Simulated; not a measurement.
# I_O (+1) in a 64-atom cell of LiLaO2 (P2_1/c), part 2 of 2

Aim: the structure, spin and electronic states of I_O in LiLaO2 (P2_1/c) with charge +1. The model is a cell of 64 host atoms with 1 O taken out and 1 I put in.

Plane-wave PAW DFT, PBEsol; relaxation and single points of a defect supercell at fixed charge in a uniform background.

So far: The starting structure; Relaxing the atoms, PBEsol.

## 2. Relaxing the atoms, PBEsol (continued)

Level of this step: plane-wave PAW DFT, PBEsol; relaxation of all atoms of a defect supercell at fixed charge in a uniform background.

Step by step (22 of 24):

| step | energy less that of the first step (eV) | largest force component (eV/Å) |
| --- | --- | --- |
| 1 | 0.0000 | 9.3659 |
| 2 | -5.1575 | 4.3869 |
| 3 | -7.6090 | 1.6974 |
| 4 | -8.2425 | 0.4814 |
| 5 | -8.5287 | 0.3258 |
| 6 | -8.6892 | 0.5405 |
| 8 | -9.0862 | 0.4411 |
| 9 | -9.2267 | 0.4122 |
| 10 | -9.3363 | 0.1569 |
| 11 | -9.3750 | 0.1734 |
| 12 | -9.3682 | 0.2586 |
| 13 | -9.4049 | 0.0861 |
| 14 | -9.4231 | 0.0753 |
| 15 | -9.4458 | 0.0898 |
| 16 | -9.4720 | 0.0896 |
| 17 | -9.4594 | 0.2429 |
| 19 | -9.4856 | 0.0256 |
| 20 | -9.4850 | 0.0742 |
| 21 | -9.4866 | 0.0193 |
| 22 | -9.4870 | 0.0328 |
| 23 | -9.4883 | 0.0156 |
| 24 | -9.4883 | 0.0156 |

Relaxation steps 12, 17, 20 were tried and not accepted.

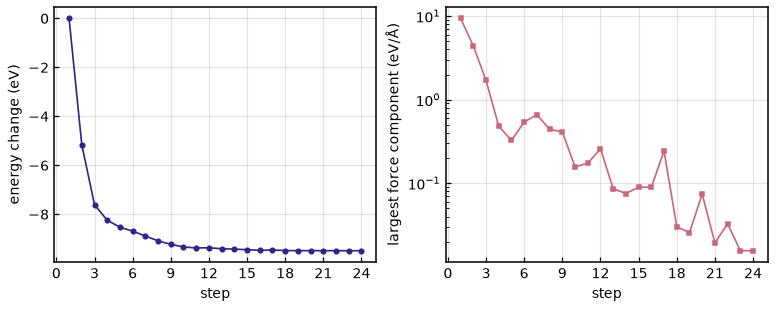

Energy and largest force along the relaxation.

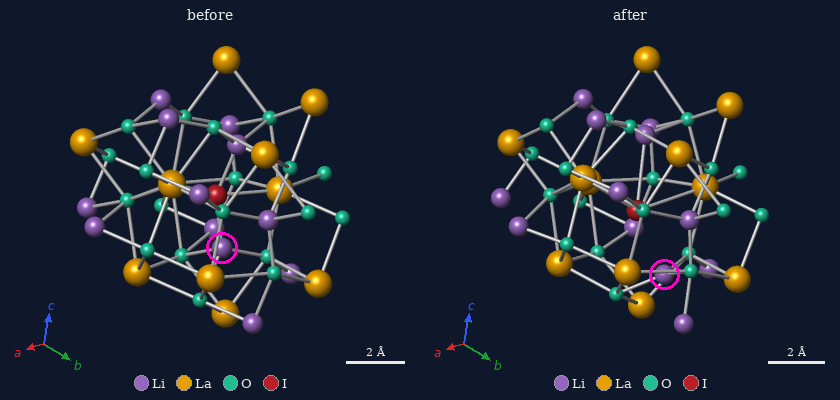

Before and after: the atoms that start within 5 Å of the centre. Li1, which moves most, is ringed if it is among them.

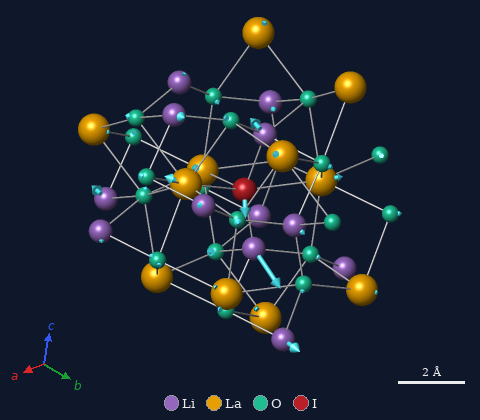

Displacements in the relaxation from the typed sites near the centre, scaled, the mean shift taken out; the longest in the cell stands for 1.49 Å.

The atoms that moved most (Å, from the sites as typed, ahead of the random displacement, the mean shift of all atoms taken out):

| atom | dx | dy | dz | length |
| --- | --- | --- | --- | --- |
| Li1 | 0.080 | -0.710 | 1.311 | 1.493 |
| Li14 | 0.195 | -0.028 | 0.686 | 0.714 |
| I57 | -0.306 | -0.344 | 0.480 | 0.665 |
| Li7 | -0.100 | 0.136 | -0.622 | 0.644 |
| Li6 | -0.151 | 0.120 | -0.563 | 0.595 |
| Li10 | -0.122 | 0.077 | -0.560 | 0.578 |
| Li2 | 0.259 | 0.030 | 0.428 | 0.501 |
| La23 | -0.256 | 0.380 | -0.029 | 0.459 |

The largest force component ends at 0.0156 eV/Å, within the tolerance of 0.02 eV/Å. The energy fell by 9.49 eV, counted from the randomly displaced start.

Neighbours of I57 at the end:

| atom | distance (Å) |
| --- | --- |
| Li1 | 2.518 |
| Li12 | 2.712 |
| Li7 | 2.750 |
| La23 | 2.919 |
| La17 | 2.976 |
| O61 | 3.028 |
| La25 | 3.077 |
| O45 | 3.115 |

## 3. Levels and charges at this geometry

Defect states can disperse in a cell of this size, so the energy is taken again at a 2×2×2 shifted mesh, on the relaxed structure. This run also reports how far each state near the gap is spread.

The sampling is now a 2×2×2 shifted mesh.

qp1.point/input.yaml

```yaml
crystal:
  checkpoint: "../qp1.relax.run"
  host: checkpoint
total_charge: 1
basis:
  ecutwfc: 420
  xc_grid: 2
hamiltonian:
  xc: pbesol
kpoints:
  mp_grid: { grid: [2, 2, 2], shift: [0.5, 0.5, 0.5] }
scf:
  occupations: { method: fermi_dirac, width: 0.01 }
  max_iter: 100
output:
  forces: true
  eigenvalues: true
  charged_corrections:
    epsilon: [4.5, 4.58, 4.51]
    static_epsilon: [[20.94, 0.0, 1.74], [0.0, 19.87, 0.0], [1.74, 0.0, 23.55]]
    defect_position: [0.416717, 0.315001, 0.528692]
  eigenstates: { localisation: true }
  populations: true
  band_densities: [{ bands: [v1, v1] }, { bands: [c1, c1] }]
  write_density: true
  write_potential: true
  volumetric_format: npy
  elf: true
checkpoint:
  read: "../qp1.relax.run"
  write: "../qp1.point.run"
  compress: false
  write_wavefunctions: false
  write_every: 100000
```

On the command line:

```sh
$ dft run input.yaml --threads 4 --pin off --max-ram 7536MiB --backend cpu --events-out ev --progress --plain --runs-dir out
```

Numbers of over 12 decimals in the logs are rounded to 6 here.

Output:

```text
[...]
crystal.checkpoint: the structure is that of <dir>, a `relax` run, at its step 24: its result, under pbesol at a charge of 1 e; 64 atoms read, 0 with a starting moment; crystal.structure_sha256 for this input is
La: projections on atomic orbitals take those of the free atom [Kr 4d10] 4f0 5s2 5p6 5d1 6s2, of charge +0.00 (hamiltonian.pseudopotentials.projection_atoms); the dataset's partial waves leave at most 1.9e-5 of an orbital's norm unspanned inside its sphere
[...]
Crystal: 64 atoms, lattice volume = 819.245 Å³
Basis set: ecut = 420 eV, 16015 PW (Γ), exchange–correlation on 150×128×150 points (8 copies of the dense FFT grid, shifted against one another)
Bands: 277, of which v1, the nominal top of the filled ones, is band 213 counted from 1 (212 counted from 0)
Symmetry: 1 space group operations
[...]
k-points: 4 of 8 (time reversal used)
[...]
SCF iter   6: F=-126756.541330 eV  HF=-126756.541330 eV  |F-HF|=2.17e-9  |Δ(HF+E_count)|=   4.00e-8  Δρ=9.77e-7  dr2=1.14e-8  ethr=2.35e-11  ⟨swp⟩=17.2  Hψ=8322  notcnv=0
SCF 1 converged in 6 iterations: F = -126756.541330 eV  dr2 = 1.14e-8
[...]
SCF converged after 6 iterations
Free energy (F): -126756.541330 eV
[...]
Internal energy: -126756.541330 eV  (E = F + TS)
E sigma→0 (E₀):  -126756.541330 eV
Fermi energy:    11.051153 eV
[...]
--- Forces (eV/Å), atoms counted from 1 ---
  atom   1  Li     0.00342112     0.00285632    -0.00557698
  atom   2  Li     0.00193960    -0.00322750     0.00142269
  [... 4 atoms left out ...]
  atom   7  Li    -0.00314689     0.00091929    -0.00030436
  [... 4 atoms left out ...]
  atom  12  Li    -0.00658279    -0.00273243     0.00293965
  [... 4 atoms left out ...]
  atom  17  La    -0.00576673    -0.01291663    -0.01279068
  [... 5 atoms left out ...]
  atom  23  La     0.00869810    -0.00343788     0.01200921
  [... 1 atom left out ...]
  atom  25  La    -0.00687916     0.00792820    -0.00369328
  [... 14 atoms left out ...]
  atom  40  O      0.00552225    -0.00171481    -0.00056719
  [... 1 atom left out ...]
  atom  42  O      0.00471411     0.01316636    -0.00456566
  [... 6 atoms left out ...]
  atom  49  O      0.00082795    -0.00073783    -0.00525549
  [... 7 atoms left out ...]
  atom  57  I     -0.00947941    -0.01854536     0.01009982
  [... 7 atoms left out ...]
  max |Σ_I F_I| component: 1.81e-5 eV/Å
--- Charged-cell corrections in eV (Makov–Payne, q = +1.000 e, ε = [4.500, 4.580, 4.510] of the electrons, [[20.940, 0.000, 1.740], [0.000, 19.870, 0.000], [1.740, 0.000, 23.550]] with the ions) ---
[...]
F Makov-Payne    = n/a  (the rows are of the electrons' constant alone; dft place-levels tells what screens the charge)
[...]
--- Band table (eV) ---
[...]
[... further k-points left out ...]
--- Löwdin populations: 64 sites ---
  site symbol       q [e]
     0     Li      2.2746
     1     Li      2.2572
  [... 4 atoms left out ...]
     6     Li      2.2769
  [... 4 atoms left out ...]
    11     Li      2.2718
  [... 4 atoms left out ...]
    16     La     10.3134
  [... 5 atoms left out ...]
    22     La     10.3860
  [... 1 atom left out ...]
    24     La     10.3141
  [... 14 atoms left out ...]
    39      O      6.5874
  [... 1 atom left out ...]
    41      O      6.5884
  [... 6 atoms left out ...]
    48      O      6.7367
  [... 7 atoms left out ...]
    56      I     16.7175
  [... 7 atoms left out ...]
  spilling = 0.004412 (of n_electrons = 426.000000)
--- Band densities, each state counted as filled ---
  window                                       electrons  max residual (eV)  cut levels
  bands: [v1, v1]                               2.000000             3.5e-9           0
  bands: [c1, c1]                               2.000000             2.8e-4           0
```

Run time: 70 s. Hardware: 4 threads of Arm Neoverse V2, shared host; peak memory 4.3 GiB.

Under PBEsol at a 2×2×2 shifted mesh the largest force component on this structure is 0.02 eV/Å.

From eigenstates.tsv, first k-point; energies on the run's zero. The participation number counts the atoms that a state is spread over, of 64; bands count from 0.

| spin | band | energy (eV) | occupation | participation | largest share on | share |
| --- | --- | --- | --- | --- | --- | --- |
| both | 207 | 8.823 | 2.00 | 27.8 | O54 | 0.09 |
| both | 208 | 8.855 | 2.00 | 24.7 | O58 | 0.11 |
| both | 209 | 8.905 | 2.00 | 32.1 | O63 | 0.06 |
| both | 210 | 8.948 | 2.00 | 26.2 | O62 | 0.10 |
| both | 211 | 9.048 | 2.00 | 16.9 | I57 | 0.13 |
| both | 212 | 9.155 | 2.00 | 9.2 | O61 | 0.25 |
| both | 213 | 12.986 | 0.00 | 34.3 | La17 | 0.06 |
| both | 214 | 13.091 | 0.00 | 30.5 | La17 | 0.08 |
| both | 215 | 13.137 | 0.00 | 32.6 | La32 | 0.08 |
| both | 216 | 13.249 | 0.00 | 34.1 | La23 | 0.08 |
| both | 217 | 13.274 | 0.00 | 31.1 | La18 | 0.08 |

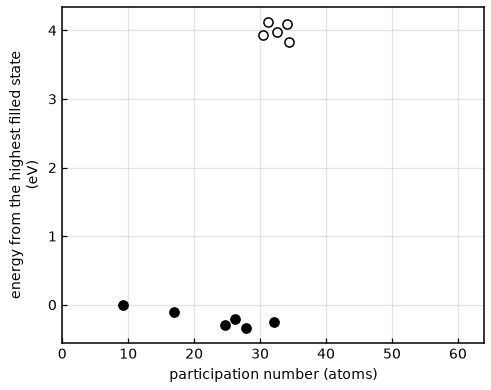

States next to the filling edge at the first k-point: energy against spread. Filled marks are occupied, open marks empty.

Under PBEsol at the first k-point of a 2×2×2 shifted mesh, the highest filled state is spread over 9 of 64 atoms, and the lowest empty one, 3.83 eV above it, is spread over 34 of 64 atoms.

Löwdin populations of the atoms near the centre, and their excess over far atoms of the same element, which can also hold differences between inequivalent host sites (the log counts sites from 0):

| atom | distance from the centre (Å) | electrons | excess |
| --- | --- | --- | --- |
| I57 | 0.67 | 16.717 | - |
| Li7 | 2.14 | 2.277 | 0.020 |
| La25 | 2.73 | 10.314 | 0.082 |
| La17 | 2.80 | 10.313 | 0.082 |
| La23 | 2.85 | 10.386 | 0.154 |
| Li12 | 3.04 | 2.272 | 0.015 |
| O49 | 3.06 | 6.737 | 0.049 |
| O42 | 3.09 | 6.588 | -0.099 |

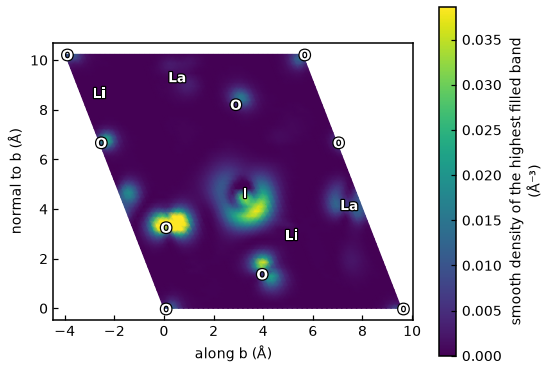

Smooth density of the highest filled band in the bc plane at fractional x = 0.417, through the centre, with atoms of Li and La and O and I within 0.45 Å of it.

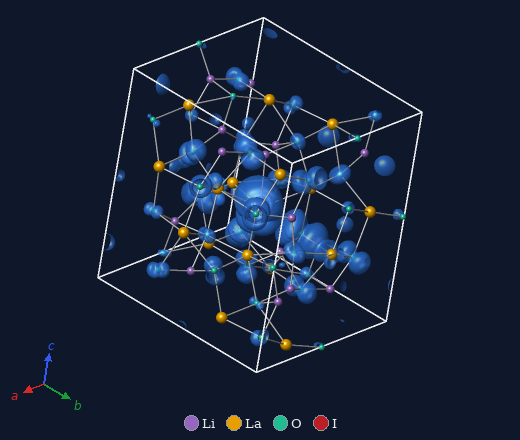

Surface of smooth density of the highest filled band = 0.0081 Å⁻³, which holds about 70 % of the integral of its size.

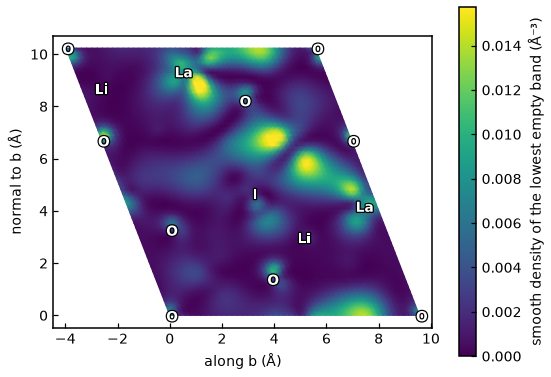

Smooth density of the lowest empty band in the bc plane at fractional x = 0.417, through the centre, with atoms of Li and La and O and I within 0.45 Å of it.

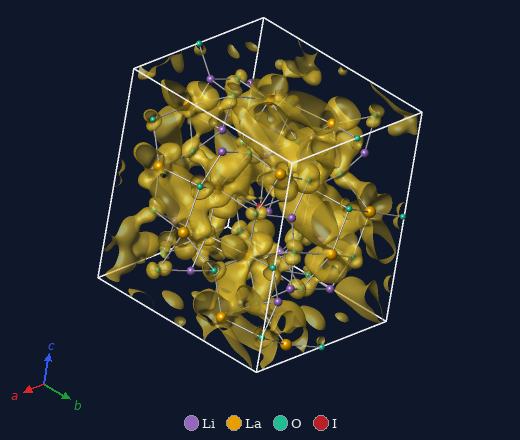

Surface of smooth density of the lowest empty band = 0.0029 Å⁻³, which holds about 70 % of the integral of its size.

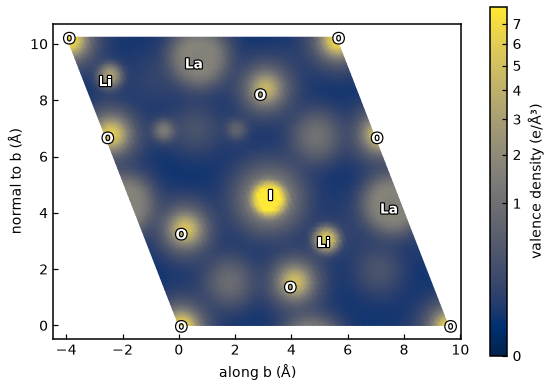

Valence density in the bc plane at fractional x = 0.417, through the centre, with atoms of Li and La and O and I within 0.45 Å of it. It is the smooth field of the valence electrons, not physical close to the nuclei. The colour scale is stretched toward low values.

## 4. Summary of results

```json
{
  "charge": "+1",
  "total moment": "none, the run has no spin polarisation",
  "energy gained in the first finished relaxation of this state as set up": "9.49 eV, from the randomly displaced start",
  "largest displacement from the ideal sites": "1.49 Å",
  "neighbours of I57": "Li 2.52, Li 2.71, Li 2.75, La 2.92, La 2.98, O 3.03, La 3.08 Å",
  "move of I57 off its site": "0.67 Å",
  "highest filled state at the first k-point": "spread over 9 of 64 atoms",
  "lowest empty state at the first k-point": "3.83 eV above it, spread over 34 of 64 atoms"
}
```

**Reading.** At charge +1 the cell relaxes by 9.49 eV from its start (a figure that depends in part on that start) in its first finished relaxation; after the last one (PBEsol) atoms stand up to 1.49 Å from the ideal sites; at the first k-point the highest filled state is spread over 9 of 64 atoms and the lowest empty one lies 3.83 eV above it. The energy fell by 9.488 eV from the randomly displaced start; against the sites as typed, Li1 ends farthest off, by 1.49 Å, once the mean shift is taken out. I57 ends 0.67 Å from where it was put, so the defect's name tells the start alone. Atoms in the farther half of the cell moved by 0.11 Å (median): the host may distort by itself, the coarse k-points may move its atoms, or the cell is too small for the defect's strain, so these moves and energies may not be those of an isolated defect. What this leaves open: PBEsol makes the gap too small and tends to spread out bound carriers; spin–orbit coupling, which can matter with heavy atoms, is left out.

[Logs are printed without paths, hosts, clocks, repeated set-up lines and the standing remarks that a program may print on its own settings, such as how far it seeks lower states.]

[Hosts, paths, dates, database ids (printed as entryN), source tags and the programs' standing remarks are cut or masked in the printed files.]

[A defect's name tells the site on which it was built; relaxed atoms can leave that site.]

[For some hosts the program warned that the k-mesh of the response run may be too coarse for force constants and the static dielectric constant; such warnings are not shown here.]
